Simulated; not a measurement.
# C2H5ClSi: inputs that go wrong

Aim: try 3 inputs for C2H5ClSi as typed, read how each ends, and find what has to change.

The runs use an electronic-structure code, Gaussian basis; the settings change from run to run.

**1. The molecule**

An earlier PBE0-D4 in a triple-zeta def2 set relaxation fixed the geometry.

SMILES `[SiH3]/C=C/Cl`, 9 atoms, charge 0, spin multiplicity 1.

Atoms are counted from 1 here; the program's logs count them from 0.

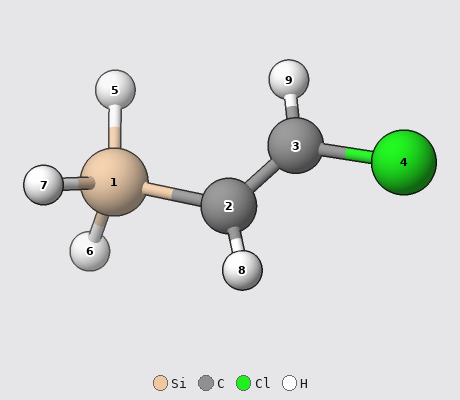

The geometry (silicon light orange, carbon grey, chlorine green, hydrogen white); atoms are numbered from 1 in the order of the file.

**2. Try 1**

File in.yaml:

```yaml
crystal:
  periodic: [false, false, false]
  atoms:
    - {symbol: Si, position_ang: [-1.508938, 2.036933, 0.064874]}
    - {symbol: C, position_ang: [-0.317764, -1.265339, 0.025816]}
    - {symbol: C, position_ang: [2.134603, -1.756116, -0.107575]}
    - {symbol: Cl, position_ang: [3.392477, -4.760026, -0.152746]}
    - {symbol: H, position_ang: [0.685474, 3.784298, -0.070940]}
    - {symbol: H, position_ang: [-3.213237, 2.496453, -2.121203]}
    - {symbol: H, position_ang: [-2.961645, 2.533274, 2.418167]}
    - {symbol: H, position_ang: [-1.628814, -2.844740, 0.112578]}
    - {symbol: H, position_ang: [3.584898, -0.312419, -0.201097]}
basis:
  gaussian: {orbitals: def2-TZVPP}
hamiltonian: {xc: {name: B3LYP5}}
accuracy: high
scf: {lower_state_search: off}
```

Run with:

```bash
$ dft run in.yaml --threads 2 --pin off --events-out ev --progress --plain --max-ram 4352MiB
```

Standard output:

```text
Functional definition: B3LYP5
  name "B3LYP5"
  cite "Stephens, Devlin, Chabalowski & Frisch, J. Phys. Chem. 98, 11623 (1994) doi:10.1021/j100096a001"
  cite "Becke, Phys. Rev. A 38, 3098 (1988) doi:10.1103/PhysRevA.38.3098"
  cite "Lee, Yang & Parr, Phys. Rev. B 37, 785 (1988) doi:10.1103/PhysRevB.37.785"
  cite "Vosko, Wilk & Nusair, Can. J. Phys. 58, 1200 (1980) doi:10.1139/p80-159"
  parameter a0 = 0.2
  parameter ax = 0.72
  parameter ac = 0.81
  exchange = (1 - a0 - ax)*slater_x + ax*b88_x + a0*exact_x
  correlation = (1 - ac)*vwn5_c + ac*lyp_c
these checks for a lower state are left out or cut short: stability, starts, cluster_reference, orbital_swaps, neighbouring_geometries, increment
3237 factors; integrals over basis functions are off by at most 1.7e-7 eV
mean field evaluation 1: about -22514.1628 eV, gradient 3.8e1 eV
mean field evaluation 2: about -22183.5975 eV, gradient 2.3e2 eV
mean field evaluation 4: about -22484.3890 eV, gradient 7.0e1 eV
mean field evaluation 8: about -22522.5053 eV, gradient 1.4e-1 eV
mean field evaluation 16: about -22522.5061 eV, gradient 2.5e-8 eV
mean field -22522.50611287 eV, -827.6868333450 hartree, gradient 2.4e-8 eV, S^2 0.000000; 0 other end points of the search recorded, 0 dependent functions left out
reference -22522.50617872 eV, -827.6868357651 hartree; 24, 24 occupied and 192, 192 virtual orbitals, 3237 factors
Total energy: -22522.50617872 eV, -827.6868357651 hartree
Checks for a lower state left out: stability, starts, cluster_reference, orbital_swaps, neighbouring_geometries, increment
```

It took 9.5 s on 2 threads of Arm Neoverse V2, shared host; peak memory 0.63 GiB.

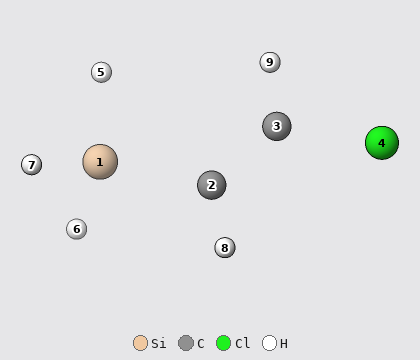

The geometry of this input.

Diagnosis: It ended without an error, which proves nothing about the input. The coordinates are in bohr but typed as ångström. The shortest distance is 2.05 Å (C3–H9), against 1.08 Å in the relaxed molecule. Its energy is no property of the relaxed molecule. Fix: take the coordinates from the file in ångström.

**3. Try 2**

File in.yaml:

```yaml
crystal:
  periodic: [true, true, true]
  atoms:
    - {symbol: Si, position_ang: [-0.798496, 1.077898, 0.034330]}
    - {symbol: C, position_ang: [-0.168153, -0.669588, 0.013661]}
    - {symbol: C, position_ang: [1.129583, -0.929296, -0.056926]}
    - {symbol: Cl, position_ang: [1.795221, -2.518896, -0.080829]}
    - {symbol: H, position_ang: [0.362737, 2.002563, -0.037540]}
    - {symbol: H, position_ang: [-1.700371, 1.321066, -1.122492]}
    - {symbol: H, position_ang: [-1.567235, 1.340550, 1.279638]}
    - {symbol: H, position_ang: [-0.861931, -1.505371, 0.059574]}
    - {symbol: H, position_ang: [1.897045, -0.165325, -0.106416]}
basis:
  gaussian: {orbitals: STO-3G, point_charges: [{charge: -1.00, position_ang: [5.843, 0.572, 0.802]}]}
hamiltonian: {xc: {name: rPW86-PBE}}
accuracy: high
```

Launched as before.

Standard output:

```text
Error: YAML parse error: error: line 2 column 3: crystal: missing field `lattice` (a structure is typed as `lattice` and `atoms`, a molecule's as `atoms` in Å alone, or read from a run's directory, `checkpoint`)
 --> <input>:2:3
  |
1 | crystal:
2 |   periodic: [true, true, true]
  |   ^ crystal: missing field `lattice` (a structure is typed as `lattice` and `atoms`, a molecule's as `atoms` in Å alone, or read from a run's directory, `checkpoint`)
3 |   atoms:
4 |     - {symbol: Si, position_ang: [-0.798496, 1.077898, 0.034330]}
  |
```

Run time: 0.05 s. Hardware: 2 threads of Arm Neoverse V2, shared host.

What is wrong: Refused before any calculation. The molecule is marked periodic without a cell. Cure: set periodic to false, or give a lattice, and remove the point charge.

**4. Try 3**

File in.yaml:

```yaml
crystal:
  periodic: [false, false, false]
  atoms:
    - {symbol: Si, position_ang: [-0.798496, 1.077898, 0.034330]}
    - {symbol: C, position_ang: [-0.168153, -0.669588, 0.013661]}
    - {symbol: C, position_ang: [1.129583, -0.929296, -0.056926]}
    - {symbol: Cl, position_ang: [1.795221, -2.518896, -0.080829]}
    - {symbol: H, position_ang: [0.362737, 2.002563, -0.037540]}
    - {symbol: H, position_ang: [-1.700371, 1.321066, -1.122492]}
    - {symbol: H, position_ang: [-1.567235, 1.340550, 1.279638]}
    - {symbol: H, position_ang: [-0.861931, -1.505371, 0.059574]}
    - {symbol: H, position_ang: [1.897045, -0.165325, -0.106416]}
basis:
  gaussian: {orbitals: cc-pVTZ-DK}
total_charge: 1
magnetization: {spin_polarized: true, initial_magnetization: 1}
hamiltonian: {xc: {name: HF}}
correlation: {method: mp2, frozen_orbitals: {Si: 9}}
output: {forces: true}
```

The command is unchanged.

Standard output:

```text
Functional definition: HF
  name "HF"
  cite "Fock, Z. Phys. 61, 126 (1930) doi:10.1007/BF01340294"
  parent pbe
  exchange = exact_x
  correlation = 0
Error: "frozen_orbitals" has no count for C
```

Wall time 0.05 s (2 threads of Arm Neoverse V2, shared host).

What is wrong: The program refused the input. Frozen orbitals are typed for one element alone, and the program wants a count for each. It also asks for charge 1 and multiplicity 2, another species or state than the molecule above. To mend it, leave frozen_orbitals out, or give every element a count that its core really has, and set charge and spin to those of the species named.

**5. Summary**

```
try              level      ended                                                                                    cause    time
  1  B3LYP5/def2-TZVPP  converged                                        the coordinates are in bohr but typed as ångström   9.5 s
  2   rPW86-PBE/STO-3G    refused                                           the molecule is marked periodic without a cell  0.05 s
  3     MP2/cc-pVTZ-DK    refused  frozen orbitals are typed for one element alone, and the program wants a count for each  0.05 s
```

In words: 1 converged, 2 refused. A refusal costs next to no computing time. The dangerous case is the input that converges on a wrong geometry, charge, spin, basis or grid: often only a look at the input shows it.
